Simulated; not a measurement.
# H₂CClF: what the electrons do

Space group P2_1; not relaxed (largest force 0.7 eV/Å); the calculation finds a residual pressure of about 2 GPa at this fixed cell.

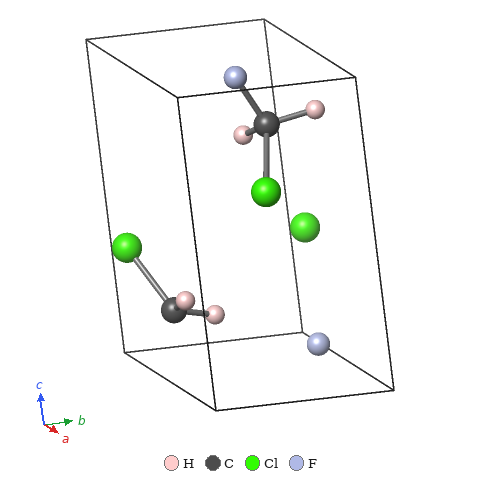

The conventional cell.

```
H C Cl F
1.0
     5.02060    0.00000    0.00000
     0.00000    4.14770    0.00000
    -2.11432    0.00000    6.42885
H C Cl F
4 2 2 2
Direct
  0.29200 0.39110 0.15000
  0.70800 0.89110 0.85000
  0.57200 0.10600 0.26500
  0.42800 0.60600 0.73500
  0.35060 0.13980 0.19160
  0.64940 0.63980 0.80840
  0.16990 0.00610 0.36610
  0.83010 0.50610 0.63390
  0.26280 0.95750 0.01400
  0.73720 0.45750 0.98600
```

Level of theory: DFT PBE, scalar-relativistic, plane waves, PAW.

Core electrons are frozen (PAW), so the maps are meaningful between the atoms, not at the nuclei.

### 1. Bonding charge

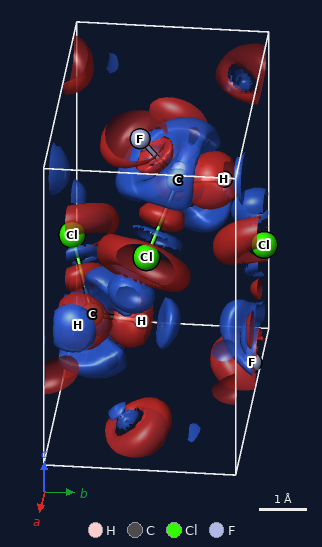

Deformation density (self-consistent density less superposed neutral spherical atoms): red surfaces at +0.04 and blue ones at −0.04 e/Å³, in the conventional cell seen at an oblique angle (the regions close to the nuclei are left out). Cores are masked to 0.4 Å (H), 0.6 Å (C), 0.7 Å (Cl) and 0.6 Å (F).

Q: Describe the bonding charge.

A: C–H (1.08 Å): Δρ is +0.78 e/Å³ at the midpoint (inside or at the edge of a masked core, so read it with care). C–F (1.37 Å): Δρ is +0.32 e/Å³ at the midpoint, where it peaks: covalent bond charge. C–Cl (1.79 Å): Δρ is +0.22 e/Å³ at the midpoint, where it peaks: charge gathers in the bond, as in covalent bonding. Over the whole cell, outside the masked cores, the largest gain lies at the edge of the masked cores of H and C, and the largest loss lies at the edge of the masked core of C. The rearranged charge, half the integral of |Δρ|, is about 0.20 e an atom.

### 2. States by energy

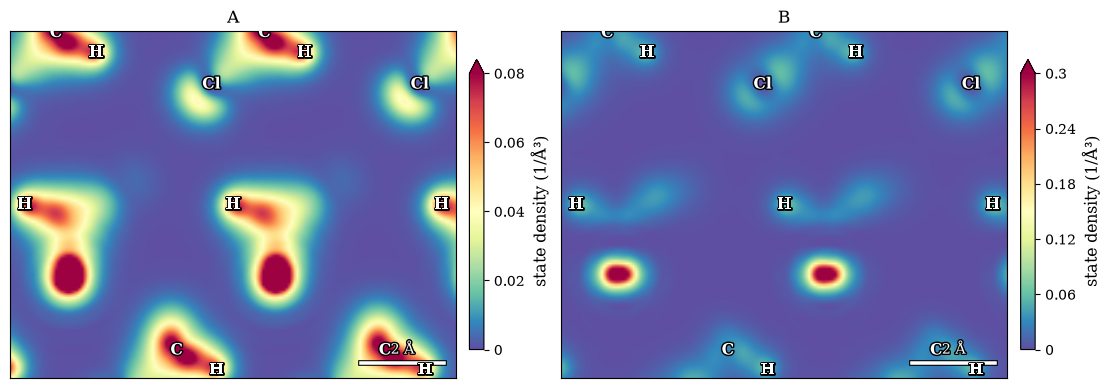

H₂CClF: densities of the states in two energy windows, on the (011) plane of the conventional cell.

Q: Match the panels to the energy ranges (zero at the valence-band maximum): −6.3 to −4.6 eV and −2.5 to −1.7 eV.

A: Panel A: −6.3 to −4.6 eV, a separate group of bands, mainly F 2p (40 %), C 2p (30 %) and Cl 3p (10 %).
Panel B: −2.5 to −1.7 eV, a separate group of bands, mainly F 2p (60 %), Cl 3p (25 %) and C 2p (10 %).
The characters are Löwdin shares on a minimal set of atomic orbitals.

### 3. Change of volume

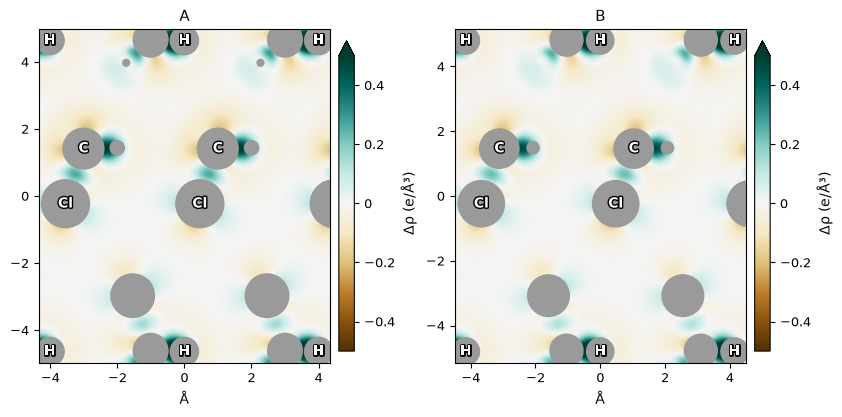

H₂CClF: deformation density on the (101) plane of the conventional cell at two volumes, with the same fractional coordinates and one colour scale. Grey discs cover the cores. Panel A has 90 % of the volume of panel B.

Q: What changes between the database cell and the scaled one?

A: The pressure is 2 GPa in B and 11 GPa in A.
- The rearranged charge is 0.20 e an atom in B and 0.21 e in A.
- The scaled cell isn't relaxed: forces reach 2.6 eV/Å.

### 4. Putting it together

The two pressures give a mean stiffness −ΔP/Δln V of about 85 GPa over this range, with the atoms held at their fractional positions.

Run times: 76 s (base cell), 12 s (state densities) and 73 s (scaled cell), on 2 threads of Arm Neoverse V1, with other jobs on the host.
